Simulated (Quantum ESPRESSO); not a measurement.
# Infrared spectrum of SnS₂ from first principles

Berndtite-2T (SnS₂, space group P3̄m1, No. 164), with a = 3.708 Å and c = 6.643 Å. Zone-centre modes computed with PBE in Quantum ESPRESSO (a plane-wave cutoff of 980 eV and 9 × 9 × 4 k-points), at the computed lattice constants. Each line is drawn with a width of 6 cm⁻¹, chosen for the plot; the lines are those of transverse modes, and the longitudinal ones of polar modes lie higher.

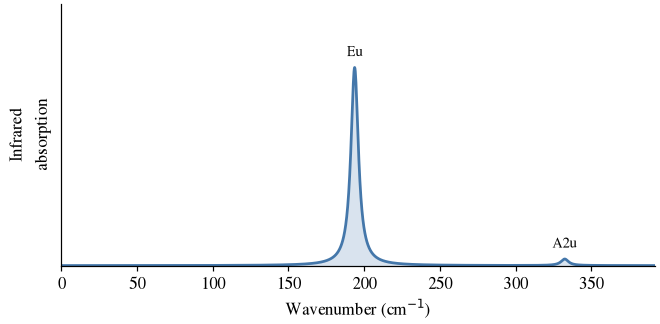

The primitive cell has three atoms, so there are 6 optical modes at the zone centre; they fall on four frequencies. The strongest infrared line is the Eu one at 193.7 cm⁻¹.

Its layers are held together partly by dispersion forces, which PBE leaves out, so spacings and soft modes between them are uncertain.

Wall times in the study that this comes from, which may hold more runs than are used here (PBE, SnS2, 3 atoms, k-mesh 9×9×4, cutoff 72 Ry), on shared hosts:

| program | run | hardware | wall time |
| --- | --- | --- | --- |
| Quantum ESPRESSO's pw.x | SCF | 4 MPI ranks of Arm Neoverse V2 | 19 s |
| Quantum ESPRESSO's ph.x | phonons by linear response | 4 MPI ranks of Arm Neoverse V2 | 8.9 min |
| Quantum ESPRESSO's dynmat.x | zone-centre modes, IR and Raman | 1 thread of Arm Neoverse V2 | 0.47 s |

Each time is that of one step. Some steps read the files of earlier runs, which need not all be listed here.

[This study's Quantum ESPRESSO runs used version 7.5.]
